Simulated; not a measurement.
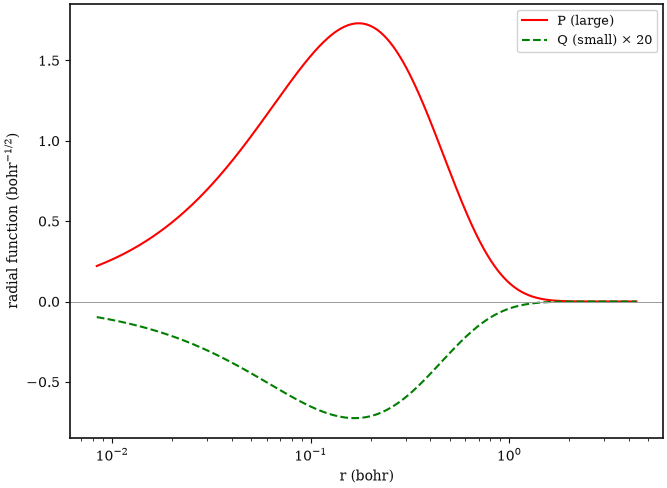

The C³⁺ ion in the configuration [He] 2s1. Computed with the in-house radial solver: Dirac Kohn-Sham, PBEsol, spin-unpolarised, spherical densities, finite nucleus.

The plot shows the large and small radial components of one occupied spinor.

Which spinor (n, l, j) is it?

It is 1s1/2. The spinor has κ = −1: the large component has l = 0 and 0 radial nodes, the small one has l = 1. The small component carries 0.043 % of the norm; ⟨r⟩ = 0.270 bohr and the eigenvalue is −330.4 eV. The nodes of P give n − l − 1 and its extent picks the shell; Q has as many nodes as P for κ < 0 and one more for κ > 0.

The run behind this took 0.03 s on one thread (processor not recorded).
